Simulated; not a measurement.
# TaGe+ (triplet): PBE, BLYP, r2SCAN, B97M-V, PBE0, B3LYP, wB97M-V, B2PLYP over vertical gaps between states, def2-QZVPP

How well do these functionals follow the top wave-function level for TaGe+ (triplet) over vertical gaps between states?

The runs use an electronic-structure code, Gaussian basis; def2-QZVPP, all electrons in the functionals, frozen cores in the correlation of double hybrids and RPA.

Plan: PBE, BLYP, r2SCAN, B97M-V, PBE0, B3LYP, wB97M-V, B2PLYP, at charge 1, triplet; charge 1, singlet; charge 1, quintet.

6 further runs of the same task are left out: 6 set aside as unsound or not needed.

## (1) What is computed

The geometry is a PBE0/def2-TZVP stationary point (not a proven minimum). No spin-orbit coupling is included. Elements past krypton take def2 core potentials. The filled d shell of Ge may be among the frozen orbitals whatever the setting's name suggests.

2 atoms, charge 1, spin multiplicity 3.

Atoms are counted from 1 here; the program's logs count them from 0.

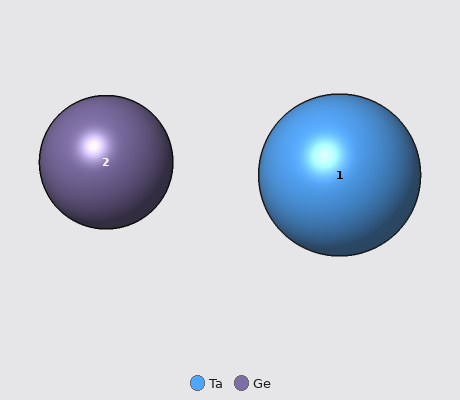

The geometry (tantalum blue, germanium purple); atoms are numbered from 1 in the order of the file.

No dispersion term is added; B97M-V, wB97M-V hold VV10 nonlocal correlation. B3LYP takes the VWN-RPA correlation.

The geometry shown and the zero of energy belong to the point charge 1, triplet. The yardstick, RCCSD(T), and other wave-function levels (R restricted, U unrestricted, valence and pair active spaces) come from earlier runs.

## (2) PBE, charge 1, triplet

The input, in.yaml:

```yaml
crystal:
  periodic: [false, false, false]
  atoms:
    - {symbol: Ta, position_ang: [0.000000, 0.000000, 0.000000]}
    - {symbol: Ge, position_ang: [0.000000, 0.000000, 2.509800]}
basis:
  gaussian: {orbitals: "def2-QZVPP.json"}
total_charge: 1
magnetization: {spin_polarized: true, initial_magnetization: 2}
hamiltonian: {xc: {name: PBE}}
output: {orbitals: {seedname: orbitals}}
```

The run is started by

```bash
$ dft run in.yaml --threads 2 --pin off --events-out ev --progress --plain --max-ram 24576MiB --backend cuda --devices 0, --max-vram 18GiB
```

Standard output (excerpt; [...] marks lines left out):

```text
Functional definition: PBE
  name "PBE"
  cite "Perdew, Burke & Ernzerhof, Phys. Rev. Lett. 77, 3865 (1996) doi:10.1103/PhysRevLett.77.3865"
  parent pbe
[...]
891 factors; their error is unknown
[...]
mean field -58051.73158050 eV, -2133.3617867064 hartree, gradient 8.6e-6 eV, S^2 2.718541; 31 other end points of the search recorded, 0 dependent functions left out
reference -58051.73161552 eV, -2133.3617879935 hartree; 23, 21 occupied and 147, 149 virtual orbitals, 891 factors
Total energy: -58051.73161552 eV, -2133.3617879935 hartree
```

Run time: 13 s. Hardware: 1 × H100 (card shared with other runs) with 2 threads of AMD EPYC 7R13, shared host; peak host memory 0.85 GiB.

From the report: ⟨S²⟩ of the determinant 2.719 (pure triplet: 2.00). The determinant of PBE (⟨S²⟩ 2.72) is far from a pure spin state, so its energy mixes those of several spin states; that is harmless only where they are near-degenerate.

## (3) PBE, charge 1, singlet

Edit in.yaml of step 2 so:

```diff
@@ -8,3 +8,3 @@
 total_charge: 1
-magnetization: {spin_polarized: true, initial_magnetization: 2}
+magnetization: {spin_polarized: true, initial_magnetization: 0}
 hamiltonian: {xc: {name: PBE}}
```

Same command.

Standard output (excerpt; [...] marks lines left out):

```text
Functional definition: PBE
  name "PBE"
  cite "Perdew, Burke & Ernzerhof, Phys. Rev. Lett. 77, 3865 (1996) doi:10.1103/PhysRevLett.77.3865"
  parent pbe
[...]
891 factors; their error is unknown
[...]
mean field -58051.59043550 eV, -2133.3565997233 hartree, gradient 8.0e-7 eV, S^2 1.953156; 31 other end points of the search recorded, 0 dependent functions left out
reference -58051.59047046 eV, -2133.3566010081 hartree; 22, 22 occupied and 148, 148 virtual orbitals, 891 factors
Total energy: -58051.59047046 eV, -2133.3566010081 hartree
```

Run time: 60 s. Hardware: 1 × H100 (card shared with other runs) with 2 threads of AMD EPYC 7R13, shared host; peak host memory 0.87 GiB.

From the report: ⟨S²⟩ of the determinant 1.953 (pure singlet: 0.00). The determinant of PBE (⟨S²⟩ 1.95) is far from a pure spin state, so its energy mixes those of several spin states; that is harmless only where they are near-degenerate.

From charge 1, triplet: +3.3 kcal/mol.

## (4) PBE, charge 1, quintet

Edit in.yaml of step 3 so:

```diff
@@ -8,3 +8,3 @@
 total_charge: 1
-magnetization: {spin_polarized: true, initial_magnetization: 0}
+magnetization: {spin_polarized: true, initial_magnetization: 4}
 hamiltonian: {xc: {name: PBE}}
```

Launched as before.

Standard output (excerpt; [...] marks lines left out):

```text
Functional definition: PBE
  name "PBE"
  cite "Perdew, Burke & Ernzerhof, Phys. Rev. Lett. 77, 3865 (1996) doi:10.1103/PhysRevLett.77.3865"
  parent pbe
[...]
891 factors; their error is unknown
[...]
mean field -58052.10280007 eV, -2133.3754287740 hartree, gradient 9.5e-6 eV, S^2 6.006987; 12 other end points of the search recorded, 0 dependent functions left out
reference -58052.10283696 eV, -2133.3754301295 hartree; 24, 20 occupied and 146, 150 virtual orbitals, 891 factors
Total energy: -58052.10283696 eV, -2133.3754301295 hartree
```

It took 10 s on 1 × H100 (card shared with other runs) with 2 threads of AMD EPYC 7R13, shared host; peak host memory 0.86 GiB.

From the report: ⟨S²⟩ of the determinant 6.007 (pure quintet: 6.00).

From charge 1, triplet: -8.6 kcal/mol.

## (5) BLYP, charge 1, triplet

Edit in.yaml of step 4 so:

```diff
@@ -8,4 +8,3 @@
 total_charge: 1
-magnetization: {spin_polarized: true, initial_magnetization: 4}
-hamiltonian: {xc: {name: PBE}}
-output: {orbitals: {seedname: orbitals}}
+magnetization: {spin_polarized: true, initial_magnetization: 2}
+hamiltonian: {xc: {name: BLYP}}
```

Launched as before.

Standard output (excerpt; [...] marks lines left out):

```text
Functional definition: BLYP
  name "BLYP"
  cite "Becke, Phys. Rev. A 38, 3098 (1988) doi:10.1103/PhysRevA.38.3098"
  cite "Lee, Yang & Parr, Phys. Rev. B 37, 785 (1988) doi:10.1103/PhysRevB.37.785"
[...]
891 factors; their error is unknown
[...]
mean field -58061.06793904 eV, -2133.7048915545 hartree, gradient 3.8e-6 eV, S^2 2.680857; 25 other end points of the search recorded, 0 dependent functions left out
reference -58061.06818962 eV, -2133.7049007629 hartree; 23, 21 occupied and 147, 149 virtual orbitals, 891 factors
Total energy: -58061.06818962 eV, -2133.7049007629 hartree
```

Wall time 13 s (1 × H100 (card shared with other runs) with 2 threads of AMD EPYC 7R13, shared host); peak host memory 0.86 GiB.

From the report: ⟨S²⟩ of the determinant 2.681 (pure triplet: 2.00). The determinant of BLYP (⟨S²⟩ 2.68) is far from a pure spin state, so its energy mixes those of several spin states; that is harmless only where they are near-degenerate.

## (6) BLYP, charge 1, singlet

Edit in.yaml of step 5 so:

```diff
@@ -8,3 +8,3 @@
 total_charge: 1
-magnetization: {spin_polarized: true, initial_magnetization: 2}
+magnetization: {spin_polarized: true, initial_magnetization: 0}
 hamiltonian: {xc: {name: BLYP}}
```

Same command.

Standard output (excerpt; [...] marks lines left out):

```text
Functional definition: BLYP
  name "BLYP"
  cite "Becke, Phys. Rev. A 38, 3098 (1988) doi:10.1103/PhysRevA.38.3098"
  cite "Lee, Yang & Parr, Phys. Rev. B 37, 785 (1988) doi:10.1103/PhysRevB.37.785"
[...]
891 factors; their error is unknown
[...]
mean field -58060.97602470 eV, -2133.7015137645 hartree, gradient 2.1e-6 eV, S^2 1.509706; 30 other end points of the search recorded, 0 dependent functions left out
reference -58060.97627396 eV, -2133.7015229250 hartree; 22, 22 occupied and 148, 148 virtual orbitals, 891 factors
Total energy: -58060.97627396 eV, -2133.7015229250 hartree
```

Wall time 29 s (1 × H100 (card shared with other runs) with 2 threads of AMD EPYC 7R13, shared host); peak host memory 0.87 GiB.

From the report: ⟨S²⟩ of the determinant 1.510 (pure singlet: 0.00). The determinant of BLYP (⟨S²⟩ 1.51) is far from a pure spin state, so its energy mixes those of several spin states; that is harmless only where they are near-degenerate.

From charge 1, triplet: +2.1 kcal/mol.

## (7) BLYP, charge 1, quintet

Edit in.yaml of step 6 so:

```diff
@@ -8,3 +8,3 @@
 total_charge: 1
-magnetization: {spin_polarized: true, initial_magnetization: 0}
+magnetization: {spin_polarized: true, initial_magnetization: 4}
 hamiltonian: {xc: {name: BLYP}}
```

Same command.

Standard output (excerpt; [...] marks lines left out):

```text
Functional definition: BLYP
  name "BLYP"
  cite "Becke, Phys. Rev. A 38, 3098 (1988) doi:10.1103/PhysRevA.38.3098"
  cite "Lee, Yang & Parr, Phys. Rev. B 37, 785 (1988) doi:10.1103/PhysRevB.37.785"
[...]
891 factors; their error is unknown
[...]
mean field -58061.30833859 eV, -2133.7137260750 hartree, gradient 9.6e-6 eV, S^2 6.003859; 11 other end points of the search recorded, 0 dependent functions left out
reference -58061.30859140 eV, -2133.7137353654 hartree; 24, 20 occupied and 146, 150 virtual orbitals, 891 factors
Total energy: -58061.30859140 eV, -2133.7137353654 hartree
```

It took 8 s on 1 × H100 (card shared with other runs) with 2 threads of AMD EPYC 7R13, shared host; peak host memory 0.85 GiB.

From the report: ⟨S²⟩ of the determinant 6.004 (pure quintet: 6.00).

From charge 1, triplet: -5.5 kcal/mol.

## (8) r2SCAN, charge 1, triplet

Edit in.yaml of step 7 so:

```diff
@@ -8,3 +8,3 @@
 total_charge: 1
-magnetization: {spin_polarized: true, initial_magnetization: 4}
-hamiltonian: {xc: {name: BLYP}}
+magnetization: {spin_polarized: true, initial_magnetization: 2}
+hamiltonian: {xc: {name: r2SCAN}}
```

Same command.

Standard output (excerpt; [...] marks lines left out):

```text
Functional definition: r2SCAN
  name "r2SCAN"
  cite "Furness, Kaplan, Ning, Perdew & Sun, J. Phys. Chem. Lett. 11, 8208 (2020) doi:10.1021/acs.jpclett.0c02405"
  cite "Furness, Kaplan, Ning, Perdew & Sun, J. Phys. Chem. Lett. 11, 9248 (2020) doi:10.1021/acs.jpclett.0c03077"
  parent r2scan
[...]
891 factors; their error is unknown
[...]
mean field -58059.75782319 eV, -2133.6567456849 hartree, gradient 5.5e-6 eV, S^2 3.135838; 19 other end points of the search recorded, 0 dependent functions left out
reference -58059.75783850 eV, -2133.6567462474 hartree; 23, 21 occupied and 147, 149 virtual orbitals, 891 factors
Total energy: -58059.75783850 eV, -2133.6567462474 hartree
```

Run time: 18 s. Hardware: 1 × H100 (card shared with other runs) with 2 threads of AMD EPYC 7R13, shared host; peak host memory 0.89 GiB.

From the report: ⟨S²⟩ of the determinant 3.136 (pure triplet: 2.00). The determinant of r2SCAN (⟨S²⟩ 3.14) is far from a pure spin state, so its energy mixes those of several spin states; that is harmless only where they are near-degenerate.

## (9) r2SCAN, charge 1, singlet

Edit in.yaml of step 8 so:

```diff
@@ -8,3 +8,3 @@
 total_charge: 1
-magnetization: {spin_polarized: true, initial_magnetization: 2}
+magnetization: {spin_polarized: true, initial_magnetization: 0}
 hamiltonian: {xc: {name: r2SCAN}}
```

Same command.

Standard output (excerpt; [...] marks lines left out):

```text
Functional definition: r2SCAN
  name "r2SCAN"
  cite "Furness, Kaplan, Ning, Perdew & Sun, J. Phys. Chem. Lett. 11, 8208 (2020) doi:10.1021/acs.jpclett.0c02405"
  cite "Furness, Kaplan, Ning, Perdew & Sun, J. Phys. Chem. Lett. 11, 9248 (2020) doi:10.1021/acs.jpclett.0c03077"
  parent r2scan
[...]
891 factors; their error is unknown
[...]
mean field -58059.58401890 eV, -2133.6503584949 hartree, gradient 4.1e-6 eV, S^2 2.115842; 33 other end points of the search recorded, 0 dependent functions left out
reference -58059.58403407 eV, -2133.6503590527 hartree; 22, 22 occupied and 148, 148 virtual orbitals, 891 factors
Total energy: -58059.58403407 eV, -2133.6503590527 hartree
```

Run time: 45 s. Hardware: 1 × H100 (card shared with other runs) with 2 threads of AMD EPYC 7R13, shared host; peak host memory 0.9 GiB.

From the report: ⟨S²⟩ of the determinant 2.116 (pure singlet: 0.00). The determinant of r2SCAN (⟨S²⟩ 2.12) is far from a pure spin state, so its energy mixes those of several spin states; that is harmless only where they are near-degenerate.

From charge 1, triplet: +4.0 kcal/mol.

## (10) r2SCAN, charge 1, quintet

Edit in.yaml of step 9 so:

```diff
@@ -8,3 +8,3 @@
 total_charge: 1
-magnetization: {spin_polarized: true, initial_magnetization: 0}
+magnetization: {spin_polarized: true, initial_magnetization: 4}
 hamiltonian: {xc: {name: r2SCAN}}
```

Same command.

Standard output (excerpt; [...] marks lines left out):

```text
Functional definition: r2SCAN
  name "r2SCAN"
  cite "Furness, Kaplan, Ning, Perdew & Sun, J. Phys. Chem. Lett. 11, 8208 (2020) doi:10.1021/acs.jpclett.0c02405"
  cite "Furness, Kaplan, Ning, Perdew & Sun, J. Phys. Chem. Lett. 11, 9248 (2020) doi:10.1021/acs.jpclett.0c03077"
  parent r2scan
[...]
891 factors; their error is unknown
[...]
mean field -58060.09783636 eV, -2133.6692409385 hartree, gradient 4.4e-6 eV, S^2 6.015468; 11 other end points of the search recorded, 0 dependent functions left out
reference -58060.09785184 eV, -2133.6692415073 hartree; 24, 20 occupied and 146, 150 virtual orbitals, 891 factors
Total energy: -58060.09785184 eV, -2133.6692415073 hartree
```

Run time: 11 s. Hardware: 1 × H100 (card shared with other runs) with 2 threads of AMD EPYC 7R13, shared host; peak host memory 0.88 GiB.

From the report: ⟨S²⟩ of the determinant 6.015 (pure quintet: 6.00).

From charge 1, triplet: -7.8 kcal/mol.

## (11) B97M-V, charge 1, triplet

Edit in.yaml of step 10 so:

```diff
@@ -8,3 +8,3 @@
 total_charge: 1
-magnetization: {spin_polarized: true, initial_magnetization: 4}
-hamiltonian: {xc: {name: r2SCAN}}
+magnetization: {spin_polarized: true, initial_magnetization: 2}
+hamiltonian: {xc: {name: B97M-V}}
```

The command is unchanged.

Standard output (excerpt; [...] marks lines left out):

```text
Functional definition: B97M-V
  name "B97M-V"
  cite "Mardirossian & Head-Gordon, J. Chem. Phys. 142, 074111 (2015) doi:10.1063/1.4907719"
  cite "Becke, J. Chem. Phys. 107, 8554 (1997) doi:10.1063/1.475007"
  cite "Vydrov & Van Voorhis, J. Chem. Phys. 133, 244103 (2010) doi:10.1063/1.3521275"
  # Of w^i u^j: cxij and so on, Table III.
[...]
  gx(w, u) = cx00 + cx01*u + cx02*u^2 + (cx10 + cx11*u)*w
  gss(w, u) = css00 + css02*u^2 + css10*w + (css32*w^3 + css42*w^4)*u^2
  gos(w, u) = cos00 + cos01*u + cos03*u^3 + cos10*w + cos32*w^3*u^2
[...]
      + integral(e_c_pw_mod_opposite_spin*gos(b97_w_opposite, b97_u_opposite)) + vv10(b, c)
891 factors; their error is unknown
[...]
mean field -58048.36983709 eV, -2133.2382449149 hartree, gradient 8.2e-6 eV, S^2 3.054339; 24 other end points of the search recorded, 0 dependent functions left out
reference -58048.36989050 eV, -2133.2382468775 hartree; 23, 21 occupied and 147, 149 virtual orbitals, 891 factors
Total energy: -58048.36989050 eV, -2133.2382468775 hartree
```

It took 38 s on 1 × H100 (card shared with other runs) with 2 threads of AMD EPYC 7R13, shared host; peak host memory 0.99 GiB.

From the report: ⟨S²⟩ of the determinant 3.054 (pure triplet: 2.00). The determinant of B97M-V (⟨S²⟩ 3.05) is far from a pure spin state, so its energy mixes those of several spin states; that is harmless only where they are near-degenerate.

## (12) B97M-V, charge 1, singlet

Edit in.yaml of step 11 so:

```diff
@@ -8,3 +8,3 @@
 total_charge: 1
-magnetization: {spin_polarized: true, initial_magnetization: 2}
+magnetization: {spin_polarized: true, initial_magnetization: 0}
 hamiltonian: {xc: {name: B97M-V}}
```

Launched as before.

Standard output (excerpt; [...] marks lines left out):

```text
Functional definition: B97M-V
  name "B97M-V"
  cite "Mardirossian & Head-Gordon, J. Chem. Phys. 142, 074111 (2015) doi:10.1063/1.4907719"
  cite "Becke, J. Chem. Phys. 107, 8554 (1997) doi:10.1063/1.475007"
  cite "Vydrov & Van Voorhis, J. Chem. Phys. 133, 244103 (2010) doi:10.1063/1.3521275"
  # Of w^i u^j: cxij and so on, Table III.
[...]
  gx(w, u) = cx00 + cx01*u + cx02*u^2 + (cx10 + cx11*u)*w
  gss(w, u) = css00 + css02*u^2 + css10*w + (css32*w^3 + css42*w^4)*u^2
  gos(w, u) = cos00 + cos01*u + cos03*u^3 + cos10*w + cos32*w^3*u^2
[...]
      + integral(e_c_pw_mod_opposite_spin*gos(b97_w_opposite, b97_u_opposite)) + vv10(b, c)
891 factors; their error is unknown
[...]
mean field -58048.19769484 eV, -2133.2319188039 hartree, gradient 2.5e-6 eV, S^2 2.015424; 29 other end points of the search recorded, 0 dependent functions left out
reference -58048.19774866 eV, -2133.2319207818 hartree; 22, 22 occupied and 148, 148 virtual orbitals, 891 factors
Total energy: -58048.19774866 eV, -2133.2319207818 hartree
```

Run time: 2.4 min. Hardware: 1 × H100 (card shared with other runs) with 2 threads of AMD EPYC 7R13, shared host; peak host memory 0.99 GiB.

From the report: ⟨S²⟩ of the determinant 2.015 (pure singlet: 0.00). The determinant of B97M-V (⟨S²⟩ 2.02) is far from a pure spin state, so its energy mixes those of several spin states; that is harmless only where they are near-degenerate.

From charge 1, triplet: +4.0 kcal/mol.

## (13) B97M-V, charge 1, quintet

Edit in.yaml of step 12 so:

```diff
@@ -8,3 +8,3 @@
 total_charge: 1
-magnetization: {spin_polarized: true, initial_magnetization: 0}
+magnetization: {spin_polarized: true, initial_magnetization: 4}
 hamiltonian: {xc: {name: B97M-V}}
```

Launched as before.

Standard output (excerpt; [...] marks lines left out):

```text
Functional definition: B97M-V
  name "B97M-V"
  cite "Mardirossian & Head-Gordon, J. Chem. Phys. 142, 074111 (2015) doi:10.1063/1.4907719"
  cite "Becke, J. Chem. Phys. 107, 8554 (1997) doi:10.1063/1.475007"
  cite "Vydrov & Van Voorhis, J. Chem. Phys. 133, 244103 (2010) doi:10.1063/1.3521275"
  # Of w^i u^j: cxij and so on, Table III.
[...]
  gx(w, u) = cx00 + cx01*u + cx02*u^2 + (cx10 + cx11*u)*w
  gss(w, u) = css00 + css02*u^2 + css10*w + (css32*w^3 + css42*w^4)*u^2
  gos(w, u) = cos00 + cos01*u + cos03*u^3 + cos10*w + cos32*w^3*u^2
[...]
      + integral(e_c_pw_mod_opposite_spin*gos(b97_w_opposite, b97_u_opposite)) + vv10(b, c)
891 factors; their error is unknown
[...]
mean field -58048.97023231 eV, -2133.2603090322 hartree, gradient 9.8e-6 eV, S^2 6.016580; 12 other end points of the search recorded, 0 dependent functions left out
reference -58048.97028700 eV, -2133.2603110421 hartree; 24, 20 occupied and 146, 150 virtual orbitals, 891 factors
Total energy: -58048.97028700 eV, -2133.2603110421 hartree
```

It took 17 s on 1 × H100 (card shared with other runs) with 2 threads of AMD EPYC 7R13, shared host; peak host memory 0.99 GiB.

From the report: ⟨S²⟩ of the determinant 6.017 (pure quintet: 6.00).

From charge 1, triplet: -13.8 kcal/mol.

## (14) PBE0, charge 1, triplet

Edit in.yaml of step 13 so:

```diff
@@ -8,3 +8,4 @@
 total_charge: 1
-magnetization: {spin_polarized: true, initial_magnetization: 4}
-hamiltonian: {xc: {name: B97M-V}}
+magnetization: {spin_polarized: true, initial_magnetization: 2}
+hamiltonian: {xc: {name: PBE0}}
+output: {orbitals: {seedname: orbitals}}
```

The command is unchanged.

Standard output (excerpt; [...] marks lines left out):

```text
Functional definition: PBE0
  name "PBE0"
  cite "Adamo & Barone, J. Chem. Phys. 110, 6158 (1999) doi:10.1063/1.478522"
  cite "Perdew, Burke & Ernzerhof, Phys. Rev. Lett. 77, 3865 (1996) doi:10.1103/PhysRevLett.77.3865"
  parent pbe
[...]
1017 factors; their error is unknown
[...]
mean field -58051.71811867 eV, -2133.3612919935 hartree, gradient 5.0e-6 eV, S^2 2.969238; 18 other end points of the search recorded, 0 dependent functions left out
reference -58051.71814519 eV, -2133.3612929678 hartree; 23, 21 occupied and 147, 149 virtual orbitals, 1017 factors
Total energy: -58051.71814519 eV, -2133.3612929678 hartree
```

Wall time 14 s (1 × H100 (card shared with other runs) with 2 threads of AMD EPYC 7R13, shared host); peak host memory 0.85 GiB.

From the report: ⟨S²⟩ of the determinant 2.969 (pure triplet: 2.00). The determinant of PBE0 (⟨S²⟩ 2.97) is far from a pure spin state, so its energy mixes those of several spin states; that is harmless only where they are near-degenerate.

## (15) PBE0, charge 1, singlet

Edit in.yaml of step 14 so:

```diff
@@ -8,3 +8,3 @@
 total_charge: 1
-magnetization: {spin_polarized: true, initial_magnetization: 2}
+magnetization: {spin_polarized: true, initial_magnetization: 0}
 hamiltonian: {xc: {name: PBE0}}
```

Launched as before.

Standard output (excerpt; [...] marks lines left out):

```text
Functional definition: PBE0
  name "PBE0"
  cite "Adamo & Barone, J. Chem. Phys. 110, 6158 (1999) doi:10.1063/1.478522"
  cite "Perdew, Burke & Ernzerhof, Phys. Rev. Lett. 77, 3865 (1996) doi:10.1103/PhysRevLett.77.3865"
  parent pbe
[...]
1017 factors; their error is unknown
[...]
mean field -58051.60974996 eV, -2133.3573095167 hartree, gradient 2.4e-6 eV, S^2 1.969079; 21 other end points of the search recorded, 0 dependent functions left out
reference -58051.60977608 eV, -2133.3573104766 hartree; 22, 22 occupied and 148, 148 virtual orbitals, 1017 factors
Total energy: -58051.60977608 eV, -2133.3573104766 hartree
```

Run time: 42 s. Hardware: 1 × H100 (card shared with other runs) with 2 threads of AMD EPYC 7R13, shared host; peak host memory 0.86 GiB.

From the report: ⟨S²⟩ of the determinant 1.969 (pure singlet: 0.00). The determinant of PBE0 (⟨S²⟩ 1.97) is far from a pure spin state, so its energy mixes those of several spin states; that is harmless only where they are near-degenerate.

From charge 1, triplet: +2.5 kcal/mol.

(Part 1 of 2 ends here.)
